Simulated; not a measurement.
# Resistivity of ThPb₃ from phonon scattering

ThPb₃, cubic, space group Pm3̄m (No. 221); a = 4.855 Å. Computed with PBEsol: phonons by linear response on 3 × 3 × 3 wavevectors and couplings interpolated to a 16 × 16 × 16 mesh.

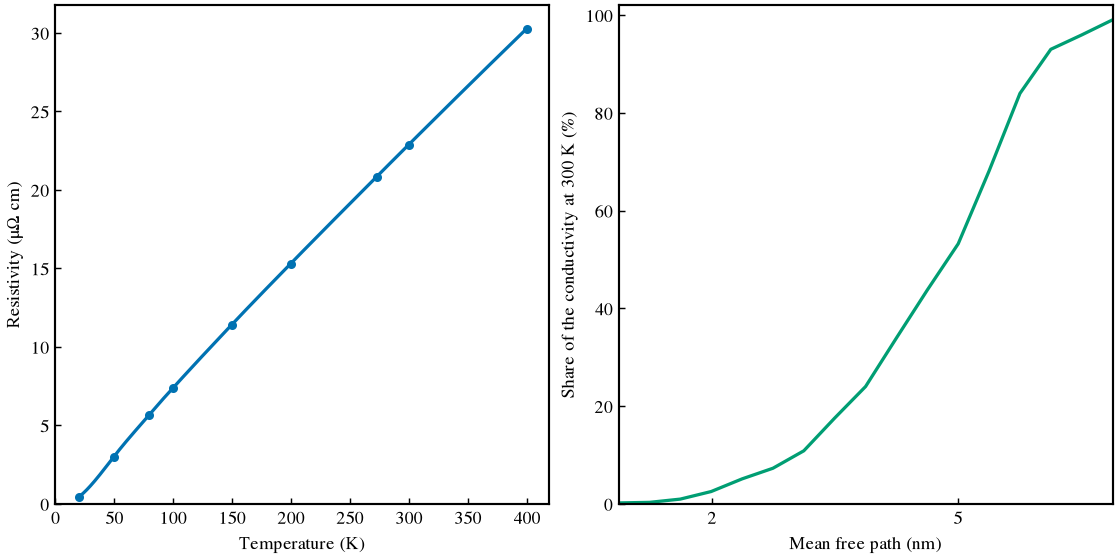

At 300 K scattering by phonons gives 22.9 μΩ cm. Above room temperature the resistivity rises as T to the power 0.97, in proportion to T, as the number of phonons does. Between 20 and 50 K the resistivity rises as T to the power 2.1: fewer phonons are excited, and those that are scatter electrons through small angles. At 300 K electrons with mean free paths under 4.8 nm carry half of the current; wires thinner than that conduct clearly worse than the bulk. Between the two finest meshes of electron states the value at 300 K still changes by 3 %. Impurities, defects and surfaces, which add to the resistivity of a real sample, are left out.

Spin–orbit coupling is left out; with Th and Pb in the crystal it can change these values noticeably.

Cost of the run (DFPT phonons and electron-phonon coupling, PBEsol, ThPb3, 4 atoms, k-mesh 12×12×12, cutoff 420 eV, q-mesh 3×3×3, dense mesh 16×16×16): 54 s of wall time on 1 × NVIDIA GB200 (shared by up to 2 runs) with 16 threads of Arm Neoverse V2, shared host.
